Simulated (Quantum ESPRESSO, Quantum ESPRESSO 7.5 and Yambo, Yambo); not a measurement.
# CsI (Pm-3m): Bethe-Salpeter spectra with Yambo

Wanted: excitons and ε₂ of CsI (Pm-3m), with cost.

Program: Quantum ESPRESSO 7.5 and Yambo 5.3.0. Level of theory: PBE and many-body steps on it, plane waves. Results are calculated unless marked as measured.

## 1. Set-up

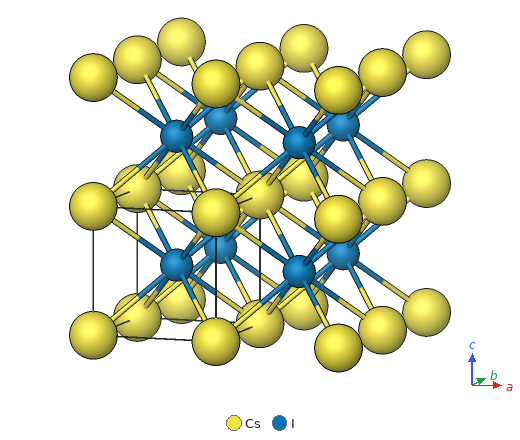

The starting structure, seen slightly off an axis (caesium yellow, iodine blue). 2×2×2 cells are drawn. Some periodic images of atoms are drawn too.

The cell and positions come from the Crystallography Open Database and are kept as given unless a step says otherwise. Spin-orbit coupling is left out unless a step names it.

## 2. Empty states on the mesh, 4×4×4 mesh, 157 bands

This step: Quantum ESPRESSO 7.5; DFT, PBE, plane waves, norm-conserving pseudopotentials.

The sums over transitions need many empty states on a uniform mesh; this step solves for them.

File pw.in:

```
&control
  calculation = 'nscf'
  prefix = 'x'
  outdir = 'o'
  pseudo_dir = 'pseudo'
/
&system
  ibrav = 0
  nat = 2
  ntyp = 2
  ecutwfc = 76.0
  nbnd = 157
  force_symmorphic = .true.
/
&electrons
  conv_thr = 1e-9
  electron_maxstep = 80
  diago_full_acc = .true.
  diago_thr_init = 5e-6
/
ATOMIC_SPECIES
  Cs 132.91 Cs.upf
  I 126.9 I.upf
CELL_PARAMETERS angstrom
  4.5667000000 0.0000000000 0.0000000000
  0.0000000000 4.5667000000 0.0000000000
  0.0000000000 0.0000000000 4.5667000000
ATOMIC_POSITIONS crystal
  Cs 0.0000000000 0.0000000000 0.0000000000
  I 0.5000000000 0.5000000000 0.5000000000
K_POINTS automatic
  4 4 4 0 0 0
```

Command:

```
OMP_NUM_THREADS=1 mpirun -n 4 pw.x -nk 4 -in pw.in > pw.out
```

The program printed:

```text
Program PWSCF v.7.5 starts

     This program is part of the open-source Quantum ESPRESSO suite
     for quantum simulation of materials; please cite
         "P. Giannozzi et al., J. Phys.:Condens. Matter 21 395502 (2009);
         "P. Giannozzi et al., J. Phys.:Condens. Matter 29 465901 (2017);
         "P. Giannozzi et al., J. Chem. Phys. 152 154105 (2020);
     in publications or presentations arising from this work. More details at

     Atomic positions and unit cell read from directory:
     o/x.save/

     Message from routine setup:
[...]
38.3749  38.5163  39.2153  39.4885  40.0051  40.0051  40.6672  40.6672
     [... 8 further rows ...]
    70.7930  70.7930  70.8370  71.1224  71.4341  71.8787  72.2008  72.2330
    72.3418  72.3418  72.6305  72.6305  72.9211

          k = 0.0000 0.2500 0.2500 (  7179 PWs)   bands (ev):

     [... further k-points ...]

     highest occupied, lowest unoccupied level (ev):     4.5003    8.3877

     XML data file, pseudopotentials, collected wavefunctions

=------------------------------------------------------------------------------=
   JOB DONE.
=------------------------------------------------------------------------------=
```

Wall time 37 s (4 MPI ranks of Arm Neoverse V1, shared host); peak memory 0.6 GiB; 2.5 min of CPU time.

This step gave:

```
gap                                                           : 3.887 eV
k of the valence top                                          : 0, -0.5, -0.5
k of the conduction bottom                                    : 0, 0, 0
least direct gap                                              : 3.973 eV
k points computed                                             : 10
lowest point of the top converged band, above the valence top : 62.4554 eV
```

On this mesh the gap is 3.887 eV.

The density comes from a self-consistent run that is not shown.

## 3. Conversion and set-up

This step: Yambo 5.3.0; conversion and set-up on PBE, plane waves, norm-conserving pseudopotentials.

The states are converted to the many-body program's format and the q mesh is built.

Command:

```
(cd o/x.save; p2y > p2y.log; mv SAVE ../..); yambo > setup.log
```

The program printed:

```text
 Yambo, version 5.3.0

 [02] CORE Variables Setup
 =========================

  [02.01] Unit cells
  ==================

  Cell kind             :  CUB
  Atoms in the cell     :  Cs  I
  number of Cs atoms    :  1
  number of I  atoms    :  1

  List of atomic masses
  Mass of Cs    :  132.9100
  Mass of I     :  126.9000

  List of atomic coordinates    : [cc]
  Cs1       :  0.000000  0.000000  0.000000  order 1
  I1       :  4.314906  4.314906  4.314906  order 2

  Alat factors          :  8.629812  8.629812  8.629812 [a.u.]
  Direct lattice volume :  642.6937 [a.u.]
[...]
IBZ Q-points                                      :  10
 BZ  Q-points                                      :   64

 K/Q-points units:
 rlu = crystal or reduced units; cc = cartesian coordinates; iku = interal k-units

 Q [ 1]         [rlu]:  0.000000  0.000000  0.000000
 Q [ 2]         [rlu]:  0.000000  0.000000  0.250000
 Q [ 3]         [rlu]:  0.000000  0.000000 -0.500000
[...]
Q [ 8]         [rlu]:  0.250000  0.250000 -0.500000
 Q [ 9]         [rlu]:  0.250000 -0.500000 -0.500000
 Q [10]         [rlu]: -0.500000 -0.500000 -0.500000

  [03.01] X indexes
  =================

   [03.01.01] Sigma indexes
   ========================

 [06] Game Over & Game summary
```

## 4. Screening and self-energy, 4×4×4 mesh, 157 bands, screening to 149.7 eV

Now the one-shot GW correction: screening in the RPA, then the self-energy of the levels asked for.

This step: G0W0 on PBE, plane waves, norm-conserving pseudopotentials.

File gw1.in:

```
HF_and_locXC
gw0
dyson
ppa
em1d
rim_cut
RandQpts= 1000000
RandGvec= 1 RL
EXXRLvcs= 76 Ry
VXCRLvcs= 304 Ry
Chimod= "HARTREE"
% BndsRnXp
 1 | 157 |
%
NGsBlkXp= 11 Ry
% LongDrXp
 1 | 1 | 1 |
%
% GbndRnge
 1 | 157 |
%
DysSolver= "n"
ExtendOut
PPAPntXp= 27.21138 eV
% QPkrange
 6 | 6 | 16 | 19 |
 1 | 1 | 16 | 19 |
%
```

Command:

```
OMP_NUM_THREADS=1 mpirun -n 4 yambo -F gw1.in -J gw1 -C gw1 > gw1.log
```

The program printed:

```text
 Yambo, version 5.3.0

 [02] CORE Variables Setup
 =========================

  [... cell, symmetries and grids as in the set-up ...]

  [02.05] Energies & Occupations
  ==============================

  [X] === General ===
  [X] Electronic Temperature                        :  0.000000  0.000000 [eV K]
  [X] Bosonic    Temperature                        :  0.000000  0.000000 [eV K]
  [X] Finite Temperature mode                       : no
  [X] El. density                                   :  0.35700E+24 [cm-3]
[...]
QP @ state[ 1 ] b range                          :  16  19
   QP @ state[ 2 ] K range                          :   6   6
   QP @ state[ 2 ] b range                          :  16  19
   GF energies kind                                 : Perdew, Burke & Ernzerhof(X)+Perdew, Burke & Ernzerhof(C)
   GF WF`s kind                                     : Perdew, Burke & Ernzerhof(X)+Perdew, Burke & Ernzerhof(C)
   Xs energies kind                                 : Perdew, Burke & Ernzerhof(X)+Perdew, Burke & Ernzerhof(C)
   Xs WF`s kind                                     : Perdew, Burke & Ernzerhof(X)+Perdew, Burke & Ernzerhof(C)

 [11] Game Over & Game summary
```

This step gave:

```yaml
g0w0_gap_on_the_points_computed: 5.649 eV
starting_gap_on_the_mesh: 3.887 eV
k_of_the_valence_top: 0, -0.5, -0.5
k_of_the_conduction_bottom: 0, 0, 0
least_direct_g0w0_gap_on_the_computed_points: 5.750 eV
```

The gap on the mesh goes from 3.89 eV to 5.65 eV, a correction of +1.76 eV.

The gap opens by 1.762 eV; the next steps shift the empty bands rigidly by 1.777 eV, the correction at the start's least direct gap. The exciton steps add spin-orbit coupling, which this shift does not hold.

## 5. Empty states on the mesh, 4×4×4 mesh, 70 bands

This step: Quantum ESPRESSO 7.5; DFT, PBE with spin-orbit coupling, plane waves, norm-conserving pseudopotentials.

pw.in: that of step 2 with these lines changed.

```diff
@@ -11,4 +11,6 @@
   ecutwfc = 76.0
-  nbnd = 157
+  nbnd = 70
   force_symmorphic = .true.
+  noncolin = .true.
+  lspinorb = .true.
 /
```

Command:

```
OMP_NUM_THREADS=1 mpirun -n 4 pw.x -nk 4 -in pw.in > pw.out
```

The program printed:

```text
[banner, memory and clock lines left out]
Program PWSCF v.7.5 starts

     Atomic positions and unit cell read from directory:
     o/x.save/

     Message from routine setup:
     using ibrav=0 with symmetry is DISCOURAGED, use correct ibrav instead

     G-vector sticks info

     bravais-lattice index     =            0
     lattice parameter (alat)  =       8.6298  a.u.
     unit-cell volume          =     642.6937 (a.u.)^3
     number of atoms/cell      =            2
     number of atomic types    =            2
     number of electrons       =        26.00
[...]
k = 0.0000 0.0000 0.2500 (  7156 PWs)   bands (ev):

[...]
21.2205  21.2205  21.5099  21.5099  21.9599  21.9610

          k = 0.0000 0.0000-0.5000 (  7224 PWs)   bands (ev):

[...]
15.5859  15.5859  18.5254  18.5254  18.5391  18.5391  18.7249  18.7249
    18.7385  18.7385  19.6061  19.6061  19.9555  19.9555  19.9819  19.9819
    20.6412  20.6412  21.4134  21.4134  21.4450  21.4450

          k = 0.0000 0.2500 0.2500 (  7179 PWs)   bands (ev):

     [... further k-points ...]

     highest occupied, lowest unoccupied level (ev):     4.3906    8.0301

     XML data file, pseudopotentials, collected wavefunctions
```

Wall time 37 s (4 MPI ranks); peak memory 0.63 GiB; 2.4 min of CPU time.

Numbers from this step:

* gap: 3.640 eV
* k of the valence top: 0, 0, 0
* k of the conduction bottom: 0, 0, 0
* least direct gap: 3.640 eV
* k points computed: 10
* lowest point of the top converged band, above the valence top: 16.52 eV

On this mesh the gap is 3.640 eV.

The density comes from a self-consistent run that is not shown, made with spin-orbit coupling and fully relativistic files.

## 6. Conversion and set-up

This step: Yambo 5.3.0; conversion and set-up on PBE with spin-orbit coupling, plane waves, norm-conserving pseudopotentials.

Command:

```
(cd o/x.save; p2y > p2y.log; mv SAVE ../..); yambo > setup.log
```

The program printed:

```text
 Yambo, version 5.3.0

 [02] CORE Variables Setup
 =========================

  [02.01] Unit cells
  ==================

  Cell kind             :  CUB
  Atoms in the cell     :  Cs  I
  number of Cs atoms    :  1
  number of I  atoms    :  1

  List of atomic masses
  Mass of Cs    :  132.9100
  Mass of I     :  126.9000

  List of atomic coordinates    : [cc]
  Cs1       :  0.000000  0.000000  0.000000  order 1
  I1       :  4.314906  4.314906  4.314906  order 2

  Alat factors          :  8.629812  8.629812  8.629812 [a.u.]
  Direct lattice volume :  642.6937 [a.u.]
[...]
IBZ Q-points                                      :  10
 BZ  Q-points                                      :   64

 K/Q-points units:
 rlu = crystal or reduced units; cc = cartesian coordinates; iku = interal k-units

 Q [ 1]         [rlu]:  0.000000  0.000000  0.000000
 Q [ 2]         [rlu]:  0.000000  0.000000  0.250000
 Q [ 3]         [rlu]:  0.000000  0.000000 -0.500000
[...]
Q [ 8]         [rlu]:  0.250000  0.250000 -0.500000
 Q [ 9]         [rlu]:  0.250000 -0.500000 -0.500000
 Q [10]         [rlu]: -0.500000 -0.500000 -0.500000

  [03.01] X indexes
  =================

   [03.01.01] Sigma indexes
   ========================

 [06] Game Over & Game summary
```

(Continued in part 2 of 3.)

[Paths, hosts, dates, memory and timing lines, banners, echoed tables and standing remarks are left out of the program output.]

[Logs are printed without paths, hosts, clocks, repeated set-up lines and the standing remarks that a program may print on its own settings, such as how far it seeks lower states.]

[Runs of the session that timed out or met a known fault of the program may be left out.]

[Hosts, paths, dates, database ids (printed as entryN), source tags and the programs' standing remarks are cut or masked in the printed files.]
